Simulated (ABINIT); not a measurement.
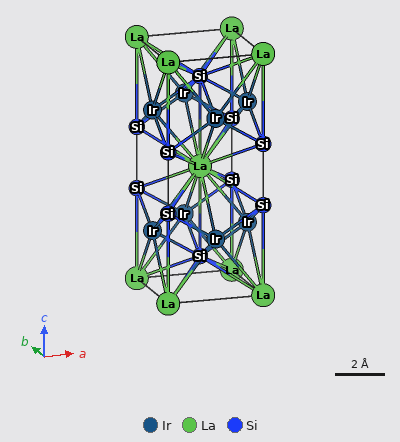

*The structure as given in the input (ball-and-stick view of the cell 2 times as large as that of the calculation, set on its symmetry axes, seen slightly off an axis). An atom can appear more than once, as a periodic image.*

# Run report: LaIr$_{2}$Si$_{2}$, positron calculation (part 1 of 2)

LaIr$_{2}$Si$_{2}$ (I4/mmm, 5 atoms in the cell), computed with Kohn-Sham DFT of a periodic cell, PBEsol, JTH PAW PBE v2.0, no spin polarisation (ABINIT 10.8.3).

The structure derives from an entry of the Crystallography Open Database.

Input
```
# Datasets
ndtset 2

# Pseudopotentials
pp_dirpath "./"
pseudos "Ir.GGA_PBE-JTH.xml, La.GGA_PBE-JTH.xml, Si.GGA_PBE-JTH.xml"

# Structure
acell 5.8852182627 5.8852182627 5.8852182627 Angstrom
rprim
    -0.3478205750     0.3478205750     0.8706558995
     0.3478205750    -0.3478205750     0.8706558995
     0.3478205750     0.3478205750    -0.8706558995
ntypat 3
znucl 77 57 14
natom 5
typat 1 1 2 3 3
xred
            1/4            3/4            1/2
            3/4            1/4            1/2
            0.0            0.0            0.0
   0.6270000000   0.6270000000            0.0
   0.3730000000   0.3730000000            0.0

# Plane-wave basis
ecut 15.0
pawecutdg 30.0

# Exchange and correlation
ixc -116133

# SCF cycle
nstep 80

# Output
iomode 3
prteig 0
prtebands 0
prtwf 0

# Dataset 1: electrons
kptopt1 1
ngkpt1 6 6 6
nshiftk1 1
shiftk1 0.0 0.0 0.0
nband1 33
occopt1 3
tsmear1 0.136 eV
tolvrs1 1.0e-10
prtden1 1

# Dataset 2: positron in the electrons' density
positron2 1
ixcpositron2 31
getden2 1
kptopt2 0
nkpt2 1
kpt2 0.0 0.0 0.0
nband2 1
occopt2 2
occ2 1.0
posocc2 1.0
toldfe2 1.0e-7
nline2 10
nnsclo2 2
optforces2 0
optstress2 0
prtden2 0
```

Machine: 1 thread of Intel Xeon (Granite Rapids), 32 GiB of memory available, shared host.

Run as:
```bash
abinit run.abi > log 2>&1
```

Output
```
.Version 10.8.3 of ABINIT
 DATASET    1 : space group I4/m m m (#139); Bravais tI (body-center tetrag.)
================================================================================
 Values of the parameters that define the memory need for DATASET  1.
     intxc =       0    ionmov =       0      iscf =      17    lmnmax =      32
     lnmax =       8     mgfft =      40  mpssoang =       4    mqgrid =    3001
     natom =       5  nloc_mem =       2    nspden =       1   nspinor =       1
    nsppol =       1      nsym =      16    n1xccc =       1    ntypat =       3
    occopt =       3   xclevel =       2
       mpw =        1618          nfft =       64000          nkpt =          30
 PAW method is used; the additional fine FFT grid is defined by:
   mgfftf=        60    nfftf =    216000
================================================================================
================================================================================

 DATASET    2 : space group I4/m m m (#139); Bravais tI (body-center tetrag.)
================================================================================
 Values of the parameters that define the memory need for DATASET  2.
     intxc =       0    ionmov =       0      iscf =      17    lmnmax =      32
     lnmax =       8     mgfft =      40  mpssoang =       4    mqgrid =    3001
     natom =       5  nloc_mem =       2    nspden =       1   nspinor =       1
    nsppol =       1      nsym =      16    n1xccc =       1    ntypat =       3
    occopt =       2   xclevel =       2
       mpw =         819          nfft =       64000          nkpt =           1
 PAW method is used; the additional fine FFT grid is defined by:
   mgfftf=        60    nfftf =    216000
================================================================================
================================================================================

--------------------------------------------------------------------------------
------------- Echo of variables that govern the present computation ------------
--------------------------------------------------------------------------------
 -outvars: echo values of preprocessed input variables --------
            acell      1.1121450708E+01  1.1121450708E+01  1.1121450708E+01 Bohr
              amu      1.92220000E+02  1.38905500E+02  2.80855000E+01
             ecut      1.50000000E+01 Hartree
           getden1          0
           getden2          1
              ixc     -116133
      ixcpositron1          1
      ixcpositron2         31
           jdtset        1    2
           kptopt1          1
           kptopt2          0
         kptrlatt        6    0    0      0    6    0      0    0    6
          kptrlen1     4.64192326E+01
          kptrlen2     3.00000000E+01
            natom           5
            nband1         33
            nband2          1
           ndtset           2
            ngfft          40      40      40
          ngfftdg          60      60      60
             nkpt1         30
             nkpt2          1
            nline1          4
            nline2         10
           nnsclo1          0
           nnsclo2          2
            nstep          80
             nsym          16
           ntypat           3
           occopt1          3
           occopt2          2
        optforces1          2
        optforces2          0
        optstress1          1
        optstress2          0
        pawecutdg      3.00000000E+01 Hartree
         positron1          0
         positron2          1
           prtden1          1
           prtden2          0
        prtebands           0
           prteig           0
            prtwf           0
            rprim     -3.4782057500E-01  3.4782057500E-01  8.7065589950E-01
                       3.4782057500E-01 -3.4782057500E-01  8.7065589950E-01
                       3.4782057500E-01  3.4782057500E-01 -8.7065589950E-01
           shiftk1     0.00000000E+00  0.00000000E+00  0.00000000E+00
           shiftk2     5.00000000E-01  5.00000000E-01  5.00000000E-01
          spgroup         139
           toldfe1     0.00000000E+00 Hartree
           toldfe2     1.00000000E-07 Hartree
           tolvrs1     1.00000000E-10
           tolvrs2     0.00000000E+00
           tsmear1     4.99790782E-03 Hartree
           tsmear2     1.00000000E-02 Hartree
            typat      1  1  2  3  3
           useylm           1
           xangst      2.0470000001E+00  1.2137056272E-16  2.5620000001E+00
                       3.8696180728E-18  2.0470000001E+00  2.5620000001E+00
                       0.0000000000E+00  0.0000000000E+00  0.0000000000E+00
                      -1.0875798893E-16  1.2458623348E-16  6.4254960003E+00
                       9.6307936837E-21  9.4065338318E-18  3.8225040002E+00
            xcart      3.8682693800E+00  2.2935712329E-16  4.8414783348E+00
                       7.3125183695E-18  3.8682693800E+00  4.8414783348E+00
                       0.0000000000E+00  0.0000000000E+00  0.0000000000E+00
                      -2.0552281307E-16  2.3543386034E-16  1.2142427664E+01
                       1.8199562437E-20  1.7775772736E-17  7.2234856756E+00
             xred      2.5000000000E-01  7.5000000000E-01  5.0000000000E-01
                       7.5000000000E-01  2.5000000000E-01  5.0000000000E-01
                       0.0000000000E+00  0.0000000000E+00  0.0000000000E+00
                       6.2700000000E-01  6.2700000000E-01  3.8662053144E-18
                       3.7300000000E-01  3.7300000000E-01  2.2999913593E-18
            znucl       77.00000   57.00000   14.00000

================================================================================

 chkinp: Checking input parameters for consistency, jdtset=   1.

 chkinp: Checking input parameters for consistency, jdtset=   2.

================================================================================
== DATASET  1 ==================================================================

--- !DatasetInfo
iteration_state: {dtset: 1, }
dimensions: {natom: 5, nkpt: 30, mband: 33, nsppol: 1, nspinor: 1, nspden: 1, mpw: 1618, }
cutoff_energies: {ecut:  15.0, pawecutdg:  30.0, }
electrons: {nelect:   4.90000000E+01, charge:   0.00000000E+00, occopt:   3.00000000E+00, tsmear:   4.99790782E-03, }
meta: {optdriver: 0, ionmov: 0, optcell: 0, iscf: 17, paral_kgb: 0, }
...

 Real(R)+Recip(G) space primitive vectors, cartesian coordinates (Bohr,Bohr^-1):
 R(1)= -3.8682694  3.8682694  9.6829567  G(1)=  0.0000000  0.1292568  0.0516371
 R(2)=  3.8682694 -3.8682694  9.6829567  G(2)=  0.1292568  0.0000000  0.0516371
 R(3)=  3.8682694  3.8682694 -9.6829567  G(3)=  0.1292568  0.1292568  0.0000000
 Unit cell volume ucvol=  5.7956400E+02 bohr^3
 Angles (23,13,12)=  1.39291861E+02  1.39291861E+02  5.89301022E+01 degrees

 Coarse grid specifications (used for wave-functions):

 getcut: wavevector=  0.0000  0.0000  0.0000  ngfft=  40  40  40
         ecut(hartree)=     15.000   => boxcut(ratio)=   2.06331

 Fine grid specifications (used for densities):

 getcut: wavevector=  0.0000  0.0000  0.0000  ngfft=  60  60  60
         ecut(hartree)=     30.000   => boxcut(ratio)=   2.18853

--- Pseudopotential description ------------------------------------------------
- pspini: atom type   1  psp file is ./Ir.GGA_PBE-JTH.xml
 Pseudopotential format is: paw10
 basis_size (lnmax)=  6 (lmn_size= 18), orbitals=   0   0   1   1   2   2
 Spheres core radius: rc_sph= 2.51065676
 Shapefunction is SIN type: shapef(r)=[sin(pi*r/rshp)/(pi*r/rshp)]**2
 Radius for shape functions =  2.20407242
 Compensation charge density is not taken into account in XC energy/potential

- pspini: atom type   2  psp file is ./La.GGA_PBE-JTH.xml
 Pseudopotential format is: paw10
 basis_size (lnmax)=  8 (lmn_size= 32), orbitals=   0   0   1   1   2   2   3   3
 Spheres core radius: rc_sph= 2.51647158
 Shapefunction is SIN type: shapef(r)=[sin(pi*r/rshp)/(pi*r/rshp)]**2
 Radius for shape functions =  1.95079210
 Compensation charge density is not taken into account in XC energy/potential

- pspini: atom type   3  psp file is ./Si.GGA_PBE-JTH.xml
 Pseudopotential format is: paw10
 basis_size (lnmax)=  4 (lmn_size=  8), orbitals=   0   0   1   1
 Spheres core radius: rc_sph= 1.90944987
 Shapefunction is BESSEL type: shapef(r,l)=aa(1,l)*jl(q(1,l)*r)+aa(2,l)*jl(q(2,l)*r)
 Radius for shape functions =  1.60149249
 Compensation charge density is not taken into account in XC energy/potential

   7.01332417E+03                                ecore*ucvol(ha*bohr**3)
--------------------------------------------------------------------------------

================================================================================

--- !BeginCycle
iteration_state: {dtset: 1, }
solver: {iscf: 17, nstep: 80, nline: 4, wfoptalg: 10, }
tolerances: {tolvrs: 1.00E-10, }
...

     iter   Etot(hartree)      deltaE(h)  residm     nres2
 ETOT  1  -189.50495062272    -1.895E+02 1.937E+01 4.791E+02
 ETOT  2  -196.31879374687    -6.814E+00 1.666E+00 3.746E+02
 ETOT  3  -194.90017967425     1.419E+00 7.905E-02 9.817E+01
 ETOT  4  -194.77009936417     1.301E-01 6.017E-02 6.070E+01
 ETOT  5  -194.60721707498     1.629E-01 4.756E-02 3.366E+01
 ETOT  6  -194.45423326150     1.530E-01 1.515E-02 7.252E+00
 ETOT  7  -194.42145919379     3.277E-02 3.048E-02 5.732E-01
 ETOT  8  -194.42120262434     2.566E-04 6.500E-02 9.451E-02
 ETOT  9  -194.42134374805    -1.411E-04 4.796E-02 7.165E-03
 ETOT 10  -194.42168186206    -3.381E-04 8.086E-02 1.603E-02
[... 42 further cycles ...]
 ETOT 53  -194.42206590428    -1.565E-09 2.258E-05 5.980E-08
 ETOT 54  -194.42206590553    -1.251E-09 6.005E-05 6.530E-08
 ETOT 55  -194.42206590654    -1.007E-09 1.214E-05 6.418E-08
 ETOT 56  -194.42206590739    -8.450E-10 3.493E-05 5.924E-08
 ETOT 57  -194.42206590798    -5.971E-10 6.702E-06 2.992E-08
 ETOT 58  -194.42206590842    -4.423E-10 1.021E-05 5.038E-09
 ETOT 59  -194.42206590883    -4.049E-10 3.815E-06 1.004E-09
 ETOT 60  -194.42206590917    -3.382E-10 6.171E-06 6.208E-10
 ETOT 61  -194.42206590943    -2.602E-10 2.522E-06 1.042E-10
 ETOT 62  -194.42206590965    -2.240E-10 4.495E-06 8.135E-11

 At SCF step   62       nres2   =  8.14E-11 < tolvrs=  1.00E-10 =>converged.

 Cartesian components of stress tensor (hartree/bohr^3)
  sigma(1 1)= -3.44184466E-05  sigma(3 2)=  0.00000000E+00
  sigma(2 2)= -3.44184466E-05  sigma(3 1)=  0.00000000E+00
  sigma(3 3)= -2.66904245E-05  sigma(2 1)=  0.00000000E+00

--- !ResultsGS
iteration_state: {dtset: 1, }
comment   : Summary of ground state results
lattice_vectors:
- [ -3.8682694,   3.8682694,   9.6829567, ]
- [  3.8682694,  -3.8682694,   9.6829567, ]
- [  3.8682694,   3.8682694,  -9.6829567, ]
lattice_lengths: [  11.12145,   11.12145,   11.12145, ]
lattice_angles: [139.292, 139.292,  58.930, ] # degrees, (23, 13, 12)
lattice_volume:   5.7956400E+02
convergence: {deltae: -2.240E-10, res2:  8.135E-11, residm:  4.495E-06, diffor: null, }
etotal    :  -1.94422066E+02
entropy   :   0.00000000E+00
fermie    :   3.58603243E-01
cartesian_stress_tensor: # hartree/bohr^3
- [ -3.44184466E-05,   0.00000000E+00,   0.00000000E+00, ]
- [  0.00000000E+00,  -3.44184466E-05,   0.00000000E+00, ]
- [  0.00000000E+00,   0.00000000E+00,  -2.66904245E-05, ]
pressure_GPa:   9.3684E-01
xred      :
- [  2.5000E-01,   7.5000E-01,   5.0000E-01, Ir]
- [  7.5000E-01,   2.5000E-01,   5.0000E-01, Ir]
- [  0.0000E+00,   0.0000E+00,   0.0000E+00, La]
- [  6.2700E-01,   6.2700E-01,   3.8662E-18, Si]
- [  3.7300E-01,   3.7300E-01,   2.3000E-18, Si]
cartesian_forces: # hartree/bohr
- [  8.67361738E-20,   1.06043768E-30,   9.77628134E-31, ]
- [  8.67361738E-20,  -1.18280577E-30,  -3.25876045E-31, ]
- [  8.67361738E-20,   4.07815666E-32,  -0.00000000E+00, ]
- [  9.06686280E-20,  -4.29748415E-19,  -2.39995695E-03, ]
- [ -3.50877149E-19,   4.29748415E-19,   2.39995695E-03, ]
force_length_stats: {min:   8.67361738E-20, max:   2.39995695E-03, mean:   9.59982782E-04, }
...

 Integrated electronic density in atomic spheres:
 ------------------------------------------------
 Atom  Sphere_radius  Integrated_density
    1        2.51066         13.69657629
    2        2.51066         13.69657629
    3        2.51647          7.97620729
    4        1.90945          1.58001133
    5        1.90945          1.58001133

================================================================================

 ----iterations are completed or convergence reached----

 Mean square residual over all n,k,spin=   54.964E-10; max=  44.949E-07
 reduced coordinates (array xred) for    5 atoms
       0.250000000000      0.750000000000      0.500000000000
       0.750000000000      0.250000000000      0.500000000000
       0.000000000000      0.000000000000      0.000000000000
       0.627000000000      0.627000000000      0.000000000000
       0.373000000000      0.373000000000      0.000000000000
 rms dE/dt=  1.4697E-02; max dE/dt=  2.3239E-02; dE/dt below (all hartree)
    1      -0.000000000000     -0.000000000000      0.000000000000
    2       0.000000000000     -0.000000000000     -0.000000000000
    3       0.000000000000      0.000000000000      0.000000000000
    4       0.023238679200      0.023238679200     -0.023238679200
    5      -0.023238679200     -0.023238679200      0.023238679200

 cartesian coordinates (angstrom) at end:
    1      2.04700000013281     0.00000000000000     2.56200000013245
    2      0.00000000000000     2.04700000013281     2.56200000013245
    3      0.00000000000000     0.00000000000000     0.00000000000000
    4     -0.00000000000000     0.00000000000000     6.42549600033218
    5      0.00000000000000     0.00000000000000     3.82250400019761
```

Run time: the ABINIT run behind this (5 atoms in its input) needed 4.8 min (wall time) on one thread of Intel Xeon 6975P-C (Granite Rapids). The machine was shared with other jobs, which can slow a run.
